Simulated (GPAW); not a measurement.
# LiH: plasmons and their dispersion

Wanted: the plasmon energy of LiH and how it moves with q. The cell comes from an older database entry, whose edges can differ from later determinations, mostly by under a per cent.

Program: GPAW 26.7.0. Level of theory: DFT, PBE, plane-wave PAW (GPAW data sets), scalar-relativistic, RPA, finite momentum transfer. Results are calculated unless marked as measured.

The database entry behind the starting cell differs from later determinations by our own check (the deuteride, about 0.2 % short), so it need not match the best structure at ambient conditions.

## 1. Starting point

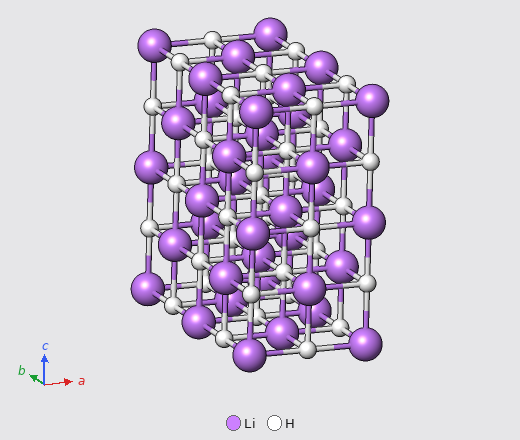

The starting structure, seen slightly off an axis (lithium purple, hydrogen white). 1×2×2 cells are drawn. This picture shows the conventional cell, with its axes. Some periodic images of atoms are drawn too.

## 2. Ground state

The self-consistent density comes first; it also tells whether there is a gap, which decides the occupations and the need for a Drude term.

This step: DFT, PBE, plane-wave PAW (GPAW data sets), scalar-relativistic, ground state (GPAW 26.7.0).

The input, gs.py:

```python
from ase import Atoms
from ase.dft.bandgap import bandgap
from gpaw import GPAW, PW, FermiDirac

atoms = Atoms(['Li', 'H'],
              cell=[[0.000000000000, 2.036750000000, 2.036750000000],
                    [2.036750000000, 0.000000000000, 2.036750000000],
                    [2.036750000000, 2.036750000000, 0.000000000000]],
              scaled_positions=[[0.000000000000, 0.000000000000, 0.000000000000],
                                [0.500000000000, 0.500000000000, 0.500000000000]],
              pbc=[True, True, True])
atoms.calc = GPAW(mode=PW(500), xc='PBE', kpts={'size': (9, 9, 9), 'gamma': True},
                  occupations=FermiDirac(0.05), maxiter=150, txt='gs.txt')
print('energy (eV)', atoms.get_potential_energy())
print('Fermi level (eV)', atoms.calc.get_fermi_level())
print('valence electrons', atoms.calc.get_number_of_electrons())
print('gap (eV)', bandgap(atoms.calc, output=None)[0])
print('direct gap (eV)', bandgap(atoms.calc, direct=True, output=None)[0])
atoms.calc.write('gs.gpw')
```

Started as:

```console
> OMP_NUM_THREADS=1 python gs.py
```

Numbers of over 12 decimals in the logs are rounded to 6 here.

Log:

```text
__  _  _
 | _ |_)|_||  |
 |__||  | ||/\| - 26.7.0

Versions:
  Python: 3.12.14
  ASE:    3.29.0
  Numpy:  2.5.5
  Scipy:  1.18.1
  Libxc:  7.0.0

Input parameters:
  mode=PW(ecut=500.0),
  kpts=MonkhorstPack(size=(9, 9, 9), gamma=True),
  maxiter=150,
  occupations=Occupations(name='fermi-dirac', width=0.05, fixmagmom=False),
  xc=XC(name='PBE')

Diagonalizing LCAO Hamiltonian
Converting LCAO to pw mode

[...]
|          1 |        15.091 |     0.000 |
|          2 |        17.137 |     0.000 |
|          3 |        17.137 |     0.000 |
|          4 |        17.137 |     0.000 |

Gap: 3.280 eV
Transition (v -> c):
  (s=0, k=29, n=0, [0.44, 0.44, -0.11]) -> (s=0, k=29, n=1, [0.44, 0.44, -0.11])
No difference between direct/indirect transitions

--- standard output ---
energy (eV) -6.097055
Fermi level (eV) 0.595337
valence electrons 2.0
gap (eV) 3.280426
direct gap (eV) 3.280426
[key lines of the parts left out:]
Converged in 8 steps
Free energy:      -6.097055
dipole moment: (-2.336718, -2.336718, -2.336718)  # |e|*Ang
```

It took 2.4 s on 1 thread of Arm Neoverse V2, shared host; peak memory 0.11 GiB.

Numbers from this step:

| Item | Value |
| --- | --- |
| energy | -6.097 eV |
| Fermi energy | 0.5953 eV |
| gap on the k-mesh | 3.280 eV |
| direct gap on the mesh | 3.280 eV |
| electrons | 2 |

There is a gap, 3.28 eV on this mesh (points off the mesh can give less).

## 3. Bands for the response

The response needs many more empty bands than the density does.

This step: DFT, PBE, plane-wave PAW (GPAW data sets), scalar-relativistic, bands at fixed density (GPAW 26.7.0).

The input, nscf.py:

```python
from ase.dft.bandgap import bandgap
from gpaw import GPAW, FermiDirac

calc = GPAW('gs.gpw').fixed_density(kpts={'size': (15, 15, 15), 'gamma': True}, nbands=19, convergence={'bands': 13},
                                    occupations=FermiDirac(0.001), txt='nscf.txt')
print('gap (eV)', bandgap(calc, output=None)[0])
print('direct gap (eV)', bandgap(calc, direct=True, output=None)[0])
print('top band over the Fermi level (eV)', min(calc.get_eigenvalues(kpt=k)[12] for k in range(len(calc.get_ibz_k_points()))) - calc.get_fermi_level())
calc.write('full.gpw', mode='all')
```

Started as:

```console
> OMP_NUM_THREADS=1 python nscf.py
```

Log:

```text
Diagonalizing LCAO Hamiltonian
Converting LCAO to pw mode
convergence criteria:
- Maximum integral of absolute [eigenst]ate change: 4e-08 eV^2 / valence electron
maximum number of iterations: 150

SCF iterations
|iter     |      energy | eigst |  dens |
|iter:   1||             | +3.74 |       |
|iter:   2||             | +1.82 |       |
|iter:   3||             | -1.06 |       |
|iter:   4||             | -3.11 |       |
|iter:   5||             | -5.43 |       |
|iter:   6||             | -6.76 |       |
|iter:   7||             | -7.67c|       |
SCF steps: 7
  __  _  _
 | _ |_)|_||  |
 |__||  | ||/\| - 26.7.0

Versions:
  Python: 3.12.14
  ASE:    3.29.0
  Numpy:  2.5.5
  Scipy:  1.18.1
  Libxc:  7.0.0

Input parameters:
  mode=PW(ecut=500.0),
  convergence={'bands': 13},
  gpts=array([15, 15, 15]),
  kpts=MonkhorstPack(size=(15, 15, 15), gamma=True),
  maxiter=150,
  nbands=19,
  occupations=Occupations(name='fermi-dirac', width=0.001, fixmagmom=False),
  parallel={},
  xc=XC(name='PBE')

--- standard output ---
gap (eV) 3.097547
direct gap (eV) 3.097547
top band over the Fermi level (eV) 29.519884
```

Wall time 10 s (1 thread); peak memory 0.14 GiB.

Read-outs, printed or worked out from the files:

| Item | Value |
| --- | --- |
| gap on the k-mesh | 3.098 eV |
| direct gap on the mesh | 3.098 eV |

## 4. Loss at finite momentum

At finite momentum transfer the loss function −Im 1/ε shows plasmons and single-particle transitions.

This step: DFT, PBE, plane-wave PAW (GPAW data sets), scalar-relativistic, RPA, finite momentum transfer (GPAW 26.7.0).

The input, eels.py:

```python
import numpy as np
from gpaw.response.df import DielectricFunction

df = DielectricFunction('full.gpw', frequencies={'type': 'nonlinear', 'domega0': 0.03, 'omega2': 8},
                        ecut=60,
                        eta=0.1,
                        nbands=13,
                        txt='df.txt')
for i, q_c in enumerate([[0.1333333333, 0.0000000000, 0.0000000000], [0.2666666667, 0.0000000000, 0.0000000000], [0.5333333333, 0.0000000000, 0.0000000000]]):
    df.get_eels_spectrum(xc='RPA', q_c=np.array(q_c), filename=f'eels_{i}.csv')
```

Started as:

```console
> OMP_NUM_THREADS=1 python eels.py
```

Log:

```text
Using integrator: PointIntegrator
NonLinearFrequencyDescriptor(from 0.000 to 52.232 eV, 471 points)
Nonperiodic BCs:  [False False False]
Using integrator: PointIntegrator
NonLinearFrequencyDescriptor(from 0.000 to 52.232 eV, 471 points)
Nonperiodic BCs:  [False False False]

Calculating chi0 body with:
    Ground state adapter containing:
    Number of spins: 1
    Number of kpoints: 3375
    Number of irreducible kpoints: 120
    Number of completely occupied states: 1
    Number of partially occupied states: 1

    Linear response parametrization:
    q_c: [0.1333333333, 0.0, 0.0]
    Number of frequency points: 471
    Planewave cutoff: 60.0
    Number of bands: 13
    Number of planewaves: 15
    Broadening (eta): 0.1

Integrating chi0 body.

Symmetries of q_c:
    Direct symmetries (Uq -> q): 6
    Indirect symmetries (TUq -> q): 0
In total 6 allowed symmetries.

680 groups of equivalent kpoints. 79.851852% reduction.

Integral kind: spectral function
```

Wall time 6.8 s (1 thread); peak memory 0.14 GiB.

Read-outs, printed or worked out from the files:

| Item | Value |
| --- | --- |
| centre of weight of the strongest loss peak in the window | 15.57 eV |

The loss function −Im 1/ε(q,E) has structure finer than the step of the table below, so its rows give means over 2 eV, whole bins alone (the curve runs from 0 to 29.5 eV). Peaks (eV: height): q = 0.36 Å⁻¹ 11.3: 1.10, 14.8: 2.26, 15.5: 2.31, 16.2: 2.28; q = 0.71 Å⁻¹ 16.2: 2.08, 16.9: 2.04; q = 1.42 Å⁻¹ 12.3: 0.408, 17.0: 1.22, 17.6: 1.25, 20.2: 0.788, 22.3: 0.619.

The momentum lies along (-0.58, 0.58, 0.58); shown as far as the bands summed reach, 29 eV. Table of loss function −Im 1/ε(q,E) by energy loss; means over each step:

```tsv
energy loss (eV)	q = 0.36 Å⁻¹	q = 0.71 Å⁻¹	q = 1.42 Å⁻¹
2	0.00312	0.00199	0.00106
4	0.0743	0.0174	0.00405
6	0.158	0.170	0.0849
8	0.240	0.195	0.177
10	0.575	0.426	0.241
12	0.943	0.723	0.332
14	1.53	1.08	0.371
16	1.99	1.80	0.748
18	1.09	1.29	0.941
20	0.415	0.563	0.662
22	0.219	0.296	0.524
24	0.140	0.191	0.538
26	0.125	0.183	0.418
28	0.109	0.129	0.268
```

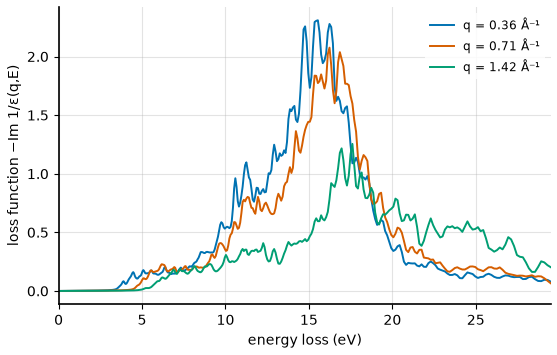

Loss function −Im 1/ε(q,E), plotted against energy loss.

## 5. What came out

| Item | Value |
| --- | --- |
| centre of weight of the strongest loss peak in the window (loss at finite momentum, q = 0.36 per Å) | 15.6 eV |

What this shows: At q = 0.36 Å⁻¹ the loss function has distinct maxima near 12.9 eV, 14.7 eV, 15.5 eV and 16.3 eV. Loss at finite momentum: the centre of weight of the main loss peak, taken over the points above half height, moves from 15.6 eV at q = 0.36 Å⁻¹ to 17.7 eV at 1.42 Å⁻¹. Heights and fine structure depend on the k-mesh and the broadening typed. The window ends at 29 eV, and stronger loss can lie above it. Excitons are missing, and the PBE gap sets the onset of loss too low as a rule.

[Machine, clock and banner lines and Python warnings are left out of the logs.]

[Logs are printed without paths, hosts, clocks, repeated set-up lines and the standing remarks that a program may print on its own settings, such as how far it seeks lower states.]

[Hosts, paths, dates, database ids (printed as entryN), source tags and the programs' standing remarks are cut or masked in the printed files.]
